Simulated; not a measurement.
**BeBr+ (triplet): PBE, r2SCAN, PBE0 over a scan of the distance Br1–Be2, cc-pVDZ**

Aim: run BeBr+ (triplet) with these functionals over a scan of the distance Br1–Be2, and hold them against the top wave-function level at the same points.

The runs use an electronic-structure code, Gaussian basis; cc-pVDZ, all electrons in the functionals.

The runs, in order: PBE, r2SCAN, PBE0, at 1.854 Å; 2.086 Å; 2.283 Å; 2.471 Å; 2.804 Å; 3.160 Å; 3.625 Å; 4.232 Å; 4.964 Å; 6.151 Å; 7.744 Å.

39 further runs of the same task are left out: 22 for a known fault of the program, 13 that didn't finish, 4 set aside as unsound or not needed.

## (1) The system

The geometry derives from a PBE0/def2-TZVP stationary point (not a proven minimum). One bond is set to the value named and the two fragments are kept rigid. No spin-orbit coupling is included. The filled d shell of Br may be among the frozen orbitals whatever the setting's name suggests; the logs give the count.

2 atoms, charge 1, spin multiplicity 3.

Atoms are counted from 1 here; the program's logs count them from 0.

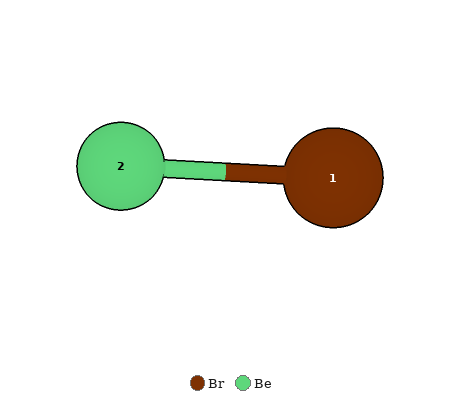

The structure; bromine brown, beryllium green; atoms are numbered from 1 in the order of the file.

No dispersion term is added.

The geometry shown and the zero of energy belong to the point 2.283 Å. The yardstick, UCCSDT(Q), and other wave-function levels (R restricted, U unrestricted, valence and pair active spaces) come from earlier runs.

## (2) PBE, 1.854 Å

in.yaml

```yaml
crystal:
  periodic: [false, false, false]
  atoms:
    - {symbol: Br, position_ang: [0.000000, 0.000000, 0.000000]}
    - {symbol: Be, position_ang: [0.000000, 0.000000, 1.854000]}
basis:
  gaussian: {orbitals: cc-pVDZ}
total_charge: 1
magnetization: {spin_polarized: true, initial_magnetization: 2}
hamiltonian: {xc: {name: PBE}}
output: {orbitals: {seedname: orbitals}}
```

The run is started by

```console
$ dft run in.yaml --threads 1 --pin off --events-out ev --progress --plain --max-ram 2393MiB
```

What it wrote, shortened:

```text
Functional definition: PBE
  name "PBE"
  cite "Perdew, Burke & Ernzerhof, Phys. Rev. Lett. 77, 3865 (1996) doi:10.1103/PhysRevLett.77.3865"
  parent pbe
[...]
498 factors; their error is unknown
[...]
mean field -70423.42741075 eV, -2588.0132226316 hartree, gradient 7.5e-6 eV, S^2 2.001403; 1 other end points of the search recorded, 0 dependent functions left out
reference -70423.42744352 eV, -2588.0132238357 hartree; 20, 18 occupied and 21, 23 virtual orbitals, 498 factors
Total energy: -70423.42744352 eV, -2588.0132238357 hartree
```

It took 2.2 s on 1 thread of AMD EPYC, shared host.

From the report: ⟨S²⟩ of the determinant 2.001 (pure triplet: 2.00).

## (3) PBE, 2.086 Å

in.yaml, as its differences from that of step 2:

```diff
@@ -4,3 +4,3 @@
     - {symbol: Br, position_ang: [0.000000, 0.000000, 0.000000]}
-    - {symbol: Be, position_ang: [0.000000, 0.000000, 1.854000]}
+    - {symbol: Be, position_ang: [0.000000, 0.000000, 2.086000]}
 basis:
```

Launched as before.

What it wrote, shortened:

```text
Functional definition: PBE
  name "PBE"
  cite "Perdew, Burke & Ernzerhof, Phys. Rev. Lett. 77, 3865 (1996) doi:10.1103/PhysRevLett.77.3865"
  parent pbe
[...]
498 factors; their error is unknown
[...]
mean field -70424.13643695 eV, -2588.0392788636 hartree, gradient 6.4e-5 eV, S^2 2.001517; 1 other end points of the search recorded, 0 dependent functions left out
reference -70424.13647022 eV, -2588.0392800865 hartree; 20, 18 occupied and 21, 23 virtual orbitals, 498 factors
Total energy: -70424.13647022 eV, -2588.0392800865 hartree
```

Run time: 2.6 s. Hardware: 1 thread of AMD EPYC, shared host.

From the report: ⟨S²⟩ of the determinant 2.002 (pure triplet: 2.00).

## (4) PBE, 2.283 Å

in.yaml, as its differences from that of step 3:

```diff
@@ -4,3 +4,3 @@
     - {symbol: Br, position_ang: [0.000000, 0.000000, 0.000000]}
-    - {symbol: Be, position_ang: [0.000000, 0.000000, 2.086000]}
+    - {symbol: Be, position_ang: [0.000000, 0.000000, 2.283200]}
 basis:
```

The command is unchanged.

What it wrote, shortened:

```text
Functional definition: PBE
  name "PBE"
  cite "Perdew, Burke & Ernzerhof, Phys. Rev. Lett. 77, 3865 (1996) doi:10.1103/PhysRevLett.77.3865"
  parent pbe
[...]
498 factors; their error is unknown
[...]
mean field -70424.25929114 eV, -2588.0437936718 hartree, gradient 9.4e-6 eV, S^2 2.001690; 1 other end points of the search recorded, 0 dependent functions left out
reference -70424.25932493 eV, -2588.0437949136 hartree; 20, 18 occupied and 21, 23 virtual orbitals, 498 factors
Total energy: -70424.25932493 eV, -2588.0437949136 hartree
```

Wall time 2.3 s (1 thread of AMD EPYC, shared host).

From the report: ⟨S²⟩ of the determinant 2.002 (pure triplet: 2.00).

## (5) PBE, 2.471 Å

in.yaml, as its differences from that of step 4:

```diff
@@ -4,3 +4,3 @@
     - {symbol: Br, position_ang: [0.000000, 0.000000, 0.000000]}
-    - {symbol: Be, position_ang: [0.000000, 0.000000, 2.283200]}
+    - {symbol: Be, position_ang: [0.000000, 0.000000, 2.471000]}
 basis:
```

Launched as before.

What it wrote, shortened:

```text
Functional definition: PBE
  name "PBE"
  cite "Perdew, Burke & Ernzerhof, Phys. Rev. Lett. 77, 3865 (1996) doi:10.1103/PhysRevLett.77.3865"
  parent pbe
[...]
498 factors; their error is unknown
[...]
mean field -70424.20155909 eV, -2588.0416720584 hartree, gradient 6.1e-6 eV, S^2 2.001875; 1 other end points of the search recorded, 0 dependent functions left out
reference -70424.20159344 eV, -2588.0416733207 hartree; 20, 18 occupied and 21, 23 virtual orbitals, 498 factors
Total energy: -70424.20159344 eV, -2588.0416733207 hartree
```

It took 2.3 s on 1 thread of AMD EPYC, shared host.

From the report: ⟨S²⟩ of the determinant 2.002 (pure triplet: 2.00).

From 2.283 Å: +5.6 kJ/mol.

## (6) PBE, 2.804 Å

in.yaml, as its differences from that of step 5:

```diff
@@ -4,3 +4,3 @@
     - {symbol: Br, position_ang: [0.000000, 0.000000, 0.000000]}
-    - {symbol: Be, position_ang: [0.000000, 0.000000, 2.471000]}
+    - {symbol: Be, position_ang: [0.000000, 0.000000, 2.804000]}
 basis:
```

Same command.

What it wrote, shortened:

```text
Functional definition: PBE
  name "PBE"
  cite "Perdew, Burke & Ernzerhof, Phys. Rev. Lett. 77, 3865 (1996) doi:10.1103/PhysRevLett.77.3865"
  parent pbe
[...]
498 factors; their error is unknown
[...]
mean field -70423.94988964 eV, -2588.0324233765 hartree, gradient 4.2e-6 eV, S^2 2.002192; 5 other end points of the search recorded, 0 dependent functions left out
reference -70423.94992470 eV, -2588.0324246650 hartree; 20, 18 occupied and 21, 23 virtual orbitals, 498 factors
Total energy: -70423.94992470 eV, -2588.0324246650 hartree
```

It took 5.5 s on 1 thread of AMD EPYC, shared host.

From the report: ⟨S²⟩ of the determinant 2.002 (pure triplet: 2.00).

From 2.283 Å: +29.9 kJ/mol.

## (7) PBE, 3.160 Å

in.yaml, as its differences from that of step 6:

```diff
@@ -4,3 +4,3 @@
     - {symbol: Br, position_ang: [0.000000, 0.000000, 0.000000]}
-    - {symbol: Be, position_ang: [0.000000, 0.000000, 2.804000]}
+    - {symbol: Be, position_ang: [0.000000, 0.000000, 3.160000]}
 basis:
```

Same command.

What it wrote, shortened:

```text
Functional definition: PBE
  name "PBE"
  cite "Perdew, Burke & Ernzerhof, Phys. Rev. Lett. 77, 3865 (1996) doi:10.1103/PhysRevLett.77.3865"
  parent pbe
[...]
498 factors; their error is unknown
[...]
mean field -70423.65579138 eV, -2588.0216154650 hartree, gradient 9.4e-6 eV, S^2 2.002511; 6 other end points of the search recorded, 0 dependent functions left out
reference -70423.65582655 eV, -2588.0216167575 hartree; 20, 18 occupied and 21, 23 virtual orbitals, 498 factors
Total energy: -70423.65582655 eV, -2588.0216167575 hartree
```

Wall time 6 s (1 thread of AMD EPYC, shared host).

From the report: ⟨S²⟩ of the determinant 2.003 (pure triplet: 2.00).

From 2.283 Å: +58.2 kJ/mol.

## (8) PBE, 3.625 Å

in.yaml, as its differences from that of step 7:

```diff
@@ -4,3 +4,3 @@
     - {symbol: Br, position_ang: [0.000000, 0.000000, 0.000000]}
-    - {symbol: Be, position_ang: [0.000000, 0.000000, 3.160000]}
+    - {symbol: Be, position_ang: [0.000000, 0.000000, 3.625000]}
 basis:
```

Launched as before.

What it wrote, shortened:

```text
Functional definition: PBE
  name "PBE"
  cite "Perdew, Burke & Ernzerhof, Phys. Rev. Lett. 77, 3865 (1996) doi:10.1103/PhysRevLett.77.3865"
  parent pbe
[...]
498 factors; their error is unknown
[...]
mean field -70423.36134476 eV, -2588.0107947512 hartree, gradient 4.7e-6 eV, S^2 2.002842; 6 other end points of the search recorded, 0 dependent functions left out
reference -70423.36138001 eV, -2588.0107960465 hartree; 20, 18 occupied and 21, 23 virtual orbitals, 498 factors
Total energy: -70423.36138001 eV, -2588.0107960465 hartree
```

Wall time 5.5 s (1 thread of AMD EPYC, shared host).

From the report: ⟨S²⟩ of the determinant 2.003 (pure triplet: 2.00).

From 2.283 Å: +86.6 kJ/mol.

## (9) PBE, 4.232 Å

in.yaml, as its differences from that of step 8:

```diff
@@ -4,3 +4,3 @@
     - {symbol: Br, position_ang: [0.000000, 0.000000, 0.000000]}
-    - {symbol: Be, position_ang: [0.000000, 0.000000, 3.625000]}
+    - {symbol: Be, position_ang: [0.000000, 0.000000, 4.232000]}
 basis:
```

Same command.

What it wrote, shortened:

```text
Functional definition: PBE
  name "PBE"
  cite "Perdew, Burke & Ernzerhof, Phys. Rev. Lett. 77, 3865 (1996) doi:10.1103/PhysRevLett.77.3865"
  parent pbe
[...]
498 factors; their error is unknown
[...]
mean field -70423.15757815 eV, -2588.0033064665 hartree, gradient 2.3e-6 eV, S^2 2.002474; 8 other end points of the search recorded, 0 dependent functions left out
reference -70423.15761435 eV, -2588.0033077968 hartree; 20, 18 occupied and 21, 23 virtual orbitals, 498 factors
Total energy: -70423.15761435 eV, -2588.0033077968 hartree
```

Wall time 7.5 s (1 thread of AMD EPYC, shared host).

From the report: ⟨S²⟩ of the determinant 2.002 (pure triplet: 2.00).

From 2.283 Å: +106.3 kJ/mol.

## (10) PBE, 4.964 Å

in.yaml, as its differences from that of step 9:

```diff
@@ -4,3 +4,3 @@
     - {symbol: Br, position_ang: [0.000000, 0.000000, 0.000000]}
-    - {symbol: Be, position_ang: [0.000000, 0.000000, 4.232000]}
+    - {symbol: Be, position_ang: [0.000000, 0.000000, 4.964000]}
 basis:
```

Same command.

What it wrote, shortened:

```text
Functional definition: PBE
  name "PBE"
  cite "Perdew, Burke & Ernzerhof, Phys. Rev. Lett. 77, 3865 (1996) doi:10.1103/PhysRevLett.77.3865"
  parent pbe
[...]
498 factors; their error is unknown
[...]
mean field -70423.08531254 eV, -2588.0006507543 hartree, gradient 7.6e-6 eV, S^2 2.001595; 8 other end points of the search recorded, 0 dependent functions left out
reference -70423.08534979 eV, -2588.0006521232 hartree; 20, 18 occupied and 21, 23 virtual orbitals, 498 factors
Total energy: -70423.08534979 eV, -2588.0006521232 hartree
```

It took 8.5 s on 1 thread of AMD EPYC, shared host.

From the report: ⟨S²⟩ of the determinant 2.002 (pure triplet: 2.00).

From 2.283 Å: +113.3 kJ/mol.

## (11) PBE, 6.151 Å

in.yaml, as its differences from that of step 10:

```diff
@@ -4,3 +4,3 @@
     - {symbol: Br, position_ang: [0.000000, 0.000000, 0.000000]}
-    - {symbol: Be, position_ang: [0.000000, 0.000000, 4.964000]}
+    - {symbol: Be, position_ang: [0.000000, 0.000000, 6.151000]}
 basis:
```

The command is unchanged.

What it wrote, shortened:

```text
Functional definition: PBE
  name "PBE"
  cite "Perdew, Burke & Ernzerhof, Phys. Rev. Lett. 77, 3865 (1996) doi:10.1103/PhysRevLett.77.3865"
  parent pbe
[...]
445 factors; integrals over basis functions are off by at most 1.7e-4 eV
[...]
mean field -70423.11290767 eV, -2588.0016648564 hartree, gradient 2.3e-6 eV, S^2 2.001243; 15 other end points of the search recorded, 0 dependent functions left out
reference -70423.11294975 eV, -2588.0016664028 hartree; 20, 18 occupied and 21, 23 virtual orbitals, 445 factors
Total energy: -70423.11294975 eV, -2588.0016664028 hartree
```

Run time: 24 s. Hardware: 1 thread of AMD EPYC, shared host.

From the report: ⟨S²⟩ of the determinant 2.001 (pure triplet: 2.00).

From 2.283 Å: +110.6 kJ/mol.

## (12) PBE, 7.744 Å

in.yaml, as its differences from that of step 11:

```diff
@@ -4,3 +4,3 @@
     - {symbol: Br, position_ang: [0.000000, 0.000000, 0.000000]}
-    - {symbol: Be, position_ang: [0.000000, 0.000000, 6.151000]}
+    - {symbol: Be, position_ang: [0.000000, 0.000000, 7.744000]}
 basis:
```

Launched as before.

What it wrote, shortened:

```text
Functional definition: PBE
  name "PBE"
  cite "Perdew, Burke & Ernzerhof, Phys. Rev. Lett. 77, 3865 (1996) doi:10.1103/PhysRevLett.77.3865"
  parent pbe
[...]
445 factors; integrals over basis functions are off by at most 1.7e-4 eV
[...]
mean field -70423.19149344 eV, -2588.0045528303 hartree, gradient 2.2e-6 eV, S^2 2.001236; 18 other end points of the search recorded, 0 dependent functions left out
reference -70423.19153817 eV, -2588.0045544741 hartree; 20, 18 occupied and 21, 23 virtual orbitals, 445 factors
Total energy: -70423.19153817 eV, -2588.0045544741 hartree
```

Wall time 26 s (1 thread of AMD EPYC, shared host).

From the report: ⟨S²⟩ of the determinant 2.001 (pure triplet: 2.00).

From 2.283 Å: +103.0 kJ/mol.

## (13) r2SCAN, 1.854 Å

in.yaml

```yaml
crystal:
  periodic: [false, false, false]
  atoms:
    - {symbol: Br, position_ang: [0.000000, 0.000000, 0.000000]}
    - {symbol: Be, position_ang: [0.000000, 0.000000, 1.854000]}
basis:
  gaussian: {orbitals: cc-pVDZ}
total_charge: 1
magnetization: {spin_polarized: true, initial_magnetization: 2}
hamiltonian: {xc: {name: r2SCAN}}
output: {forces: true}
```

Launched as before.

What it wrote, shortened:

```text
Functional definition: r2SCAN
  name "r2SCAN"
  cite "Furness, Kaplan, Ning, Perdew & Sun, J. Phys. Chem. Lett. 11, 8208 (2020) doi:10.1021/acs.jpclett.0c02405"
  cite "Furness, Kaplan, Ning, Perdew & Sun, J. Phys. Chem. Lett. 11, 9248 (2020) doi:10.1021/acs.jpclett.0c03077"
  parent r2scan
[...]
498 factors; their error is unknown
[...]
mean field -70434.18641851 eV, -2588.4086088740 hartree, gradient 8.7e-5 eV, S^2 2.003010; 1 other end points of the search recorded, 0 dependent functions left out
[...]
reference -70434.18643269 eV, -2588.4086093952 hartree; 20, 18 occupied and 21, 23 virtual orbitals, 498 factors
Total energy: -70434.18643269 eV, -2588.4086093952 hartree
Atom 0 at     0.000000     0.000000     0.000000 Å, force     0.000000    -0.000000    -5.313369 eV/Å
Atom 1 at     0.000000     0.000000     1.854000 Å, force    -0.000000     0.000000     5.313369 eV/Å
Dipole moment:     0.000000    -0.000000     0.329884 e Å
```

Run time: 6.5 s. Hardware: 1 thread of AMD EPYC, shared host.

From the report: ⟨S²⟩ of the determinant 2.003 (pure triplet: 2.00).

## (14) r2SCAN, 2.086 Å

in.yaml, as its differences from that of step 13:

```diff
@@ -4,3 +4,3 @@
     - {symbol: Br, position_ang: [0.000000, 0.000000, 0.000000]}
-    - {symbol: Be, position_ang: [0.000000, 0.000000, 1.854000]}
+    - {symbol: Be, position_ang: [0.000000, 0.000000, 2.086000]}
 basis:
```

Same command.

What it wrote, shortened:

```text
Functional definition: r2SCAN
  name "r2SCAN"
  cite "Furness, Kaplan, Ning, Perdew & Sun, J. Phys. Chem. Lett. 11, 8208 (2020) doi:10.1021/acs.jpclett.0c02405"
  cite "Furness, Kaplan, Ning, Perdew & Sun, J. Phys. Chem. Lett. 11, 9248 (2020) doi:10.1021/acs.jpclett.0c03077"
  parent r2scan
[...]
498 factors; their error is unknown
[...]
mean field -70434.89403692 eV, -2588.4346133710 hartree, gradient 2.9e-5 eV, S^2 2.003335; 1 other end points of the search recorded, 0 dependent functions left out
[...]
reference -70434.89405089 eV, -2588.4346138845 hartree; 20, 18 occupied and 21, 23 virtual orbitals, 498 factors
Total energy: -70434.89405089 eV, -2588.4346138845 hartree
Atom 0 at     0.000000     0.000000     0.000000 Å, force    -0.000000     0.000000    -1.386406 eV/Å
Atom 1 at     0.000000     0.000000     2.086000 Å, force     0.000000     0.000000     1.386406 eV/Å
Dipole moment:    -0.000000    -0.000000     0.606412 e Å
```

It took 6.5 s on 1 thread of AMD EPYC, shared host.

From the report: ⟨S²⟩ of the determinant 2.003 (pure triplet: 2.00).

## (15) r2SCAN, 2.283 Å

in.yaml

```yaml
crystal:
  periodic: [false, false, false]
  atoms:
    - {symbol: Br, position_ang: [0.000000, 0.000000, 0.000000]}
    - {symbol: Be, position_ang: [0.000000, 0.000000, 2.283200]}
basis:
  gaussian: {orbitals: cc-pVDZ}
total_charge: 1
magnetization: {spin_polarized: true, initial_magnetization: 2}
hamiltonian: {xc: {name: r2SCAN}}
```

Same command.

What it wrote, shortened:

```text
Functional definition: r2SCAN
  name "r2SCAN"
  cite "Furness, Kaplan, Ning, Perdew & Sun, J. Phys. Chem. Lett. 11, 8208 (2020) doi:10.1021/acs.jpclett.0c02405"
  cite "Furness, Kaplan, Ning, Perdew & Sun, J. Phys. Chem. Lett. 11, 9248 (2020) doi:10.1021/acs.jpclett.0c03077"
  parent r2scan
[...]
498 factors; their error is unknown
[...]
mean field -70435.01375623 eV, -2588.4390129742 hartree, gradient 4.8e-5 eV, S^2 2.003678; 1 other end points of the search recorded, 0 dependent functions left out
reference -70435.01376981 eV, -2588.4390134736 hartree; 20, 18 occupied and 21, 23 virtual orbitals, 498 factors
Total energy: -70435.01376981 eV, -2588.4390134736 hartree
```

It took 6 s on 1 thread of AMD EPYC, shared host.

From the report: ⟨S²⟩ of the determinant 2.004 (pure triplet: 2.00).

## (16) r2SCAN, 2.471 Å

in.yaml, as its differences from that of step 15:

```diff
@@ -4,3 +4,3 @@
     - {symbol: Br, position_ang: [0.000000, 0.000000, 0.000000]}
-    - {symbol: Be, position_ang: [0.000000, 0.000000, 2.283200]}
+    - {symbol: Be, position_ang: [0.000000, 0.000000, 2.471000]}
 basis:
```

The command is unchanged.

What it wrote, shortened:

```text
Functional definition: r2SCAN
  name "r2SCAN"
  cite "Furness, Kaplan, Ning, Perdew & Sun, J. Phys. Chem. Lett. 11, 8208 (2020) doi:10.1021/acs.jpclett.0c02405"
  cite "Furness, Kaplan, Ning, Perdew & Sun, J. Phys. Chem. Lett. 11, 9248 (2020) doi:10.1021/acs.jpclett.0c03077"
  parent r2scan
[...]
498 factors; their error is unknown
[...]
mean field -70434.95689221 eV, -2588.4369232602 hartree, gradient 8.9e-5 eV, S^2 2.003944; 1 other end points of the search recorded, 0 dependent functions left out
reference -70434.95690564 eV, -2588.4369237537 hartree; 20, 18 occupied and 21, 23 virtual orbitals, 498 factors
Total energy: -70434.95690564 eV, -2588.4369237537 hartree
```

Wall time 6.5 s (1 thread of AMD EPYC, shared host).

From the report: ⟨S²⟩ of the determinant 2.004 (pure triplet: 2.00).

From 2.283 Å: +5.5 kJ/mol.

## (17) r2SCAN, 2.804 Å

in.yaml, as its differences from that of step 16:

```diff
@@ -4,3 +4,3 @@
     - {symbol: Br, position_ang: [0.000000, 0.000000, 0.000000]}
-    - {symbol: Be, position_ang: [0.000000, 0.000000, 2.471000]}
+    - {symbol: Be, position_ang: [0.000000, 0.000000, 2.804000]}
 basis:
```

The command is unchanged.

What it wrote, shortened:

```text
Functional definition: r2SCAN
  name "r2SCAN"
  cite "Furness, Kaplan, Ning, Perdew & Sun, J. Phys. Chem. Lett. 11, 8208 (2020) doi:10.1021/acs.jpclett.0c02405"
  cite "Furness, Kaplan, Ning, Perdew & Sun, J. Phys. Chem. Lett. 11, 9248 (2020) doi:10.1021/acs.jpclett.0c03077"
  parent r2scan
[...]
498 factors; their error is unknown
[...]
mean field -70434.71404727 eV, -2588.4279988734 hartree, gradient 4.5e-5 eV, S^2 2.004366; 5 other end points of the search recorded, 0 dependent functions left out
reference -70434.71406032 eV, -2588.4279993527 hartree; 20, 18 occupied and 21, 23 virtual orbitals, 498 factors
Total energy: -70434.71406032 eV, -2588.4279993527 hartree
```

Run time: 14 s. Hardware: 1 thread of AMD EPYC, shared host.

From the report: ⟨S²⟩ of the determinant 2.004 (pure triplet: 2.00).

From 2.283 Å: +28.9 kJ/mol.

## (18) r2SCAN, 3.160 Å

in.yaml, as its differences from that of step 17:

```diff
@@ -4,3 +4,3 @@
     - {symbol: Br, position_ang: [0.000000, 0.000000, 0.000000]}
-    - {symbol: Be, position_ang: [0.000000, 0.000000, 2.804000]}
+    - {symbol: Be, position_ang: [0.000000, 0.000000, 3.160000]}
 basis:
```

Same command.

What it wrote, shortened:

```text
Functional definition: r2SCAN
  name "r2SCAN"
  cite "Furness, Kaplan, Ning, Perdew & Sun, J. Phys. Chem. Lett. 11, 8208 (2020) doi:10.1021/acs.jpclett.0c02405"
  cite "Furness, Kaplan, Ning, Perdew & Sun, J. Phys. Chem. Lett. 11, 9248 (2020) doi:10.1021/acs.jpclett.0c03077"
  parent r2scan
[...]
498 factors; their error is unknown
[...]
mean field -70434.42895542 eV, -2588.4175219410 hartree, gradient 3.8e-5 eV, S^2 2.004604; 6 other end points of the search recorded, 0 dependent functions left out
reference -70434.42896831 eV, -2588.4175224149 hartree; 20, 18 occupied and 21, 23 virtual orbitals, 498 factors
Total energy: -70434.42896831 eV, -2588.4175224149 hartree
```

Wall time 14 s (1 thread of AMD EPYC, shared host).

From the report: ⟨S²⟩ of the determinant 2.005 (pure triplet: 2.00).

From 2.283 Å: +56.4 kJ/mol.

## (19) r2SCAN, 3.625 Å

in.yaml

```yaml
crystal:
  periodic: [false, false, false]
  atoms:
    - {symbol: Br, position_ang: [0.000000, 0.000000, 0.000000]}
    - {symbol: Be, position_ang: [0.000000, 0.000000, 3.625000]}
basis:
  gaussian: {orbitals: cc-pVDZ}
total_charge: 1
magnetization: {spin_polarized: true, initial_magnetization: 2}
hamiltonian: {xc: {name: r2SCAN}}
output: {forces: true}
```

The command is unchanged.

What it wrote, shortened:

```text
Functional definition: r2SCAN
  name "r2SCAN"
  cite "Furness, Kaplan, Ning, Perdew & Sun, J. Phys. Chem. Lett. 11, 8208 (2020) doi:10.1021/acs.jpclett.0c02405"
  cite "Furness, Kaplan, Ning, Perdew & Sun, J. Phys. Chem. Lett. 11, 9248 (2020) doi:10.1021/acs.jpclett.0c03077"
  parent r2scan
[...]
498 factors; their error is unknown
[...]
mean field -70434.13509686 eV, -2588.4067228380 hartree, gradient 6.4e-6 eV, S^2 2.004506; 6 other end points of the search recorded, 0 dependent functions left out
[...]
reference -70434.13510991 eV, -2588.4067233177 hartree; 20, 18 occupied and 21, 23 virtual orbitals, 498 factors
Total energy: -70434.13510991 eV, -2588.4067233177 hartree
Atom 0 at     0.000000     0.000000     0.000000 Å, force    -0.000000    -0.000000     0.506468 eV/Å
Atom 1 at     0.000000     0.000000     3.625000 Å, force     0.000000     0.000000    -0.506468 eV/Å
Dipole moment:    -0.000000     0.000000     2.599581 e Å
```

Run time: 15 s. Hardware: 1 thread of AMD EPYC, shared host.

From the report: ⟨S²⟩ of the determinant 2.005 (pure triplet: 2.00).

From 2.283 Å: +84.8 kJ/mol.

[end of part 1 of 3]
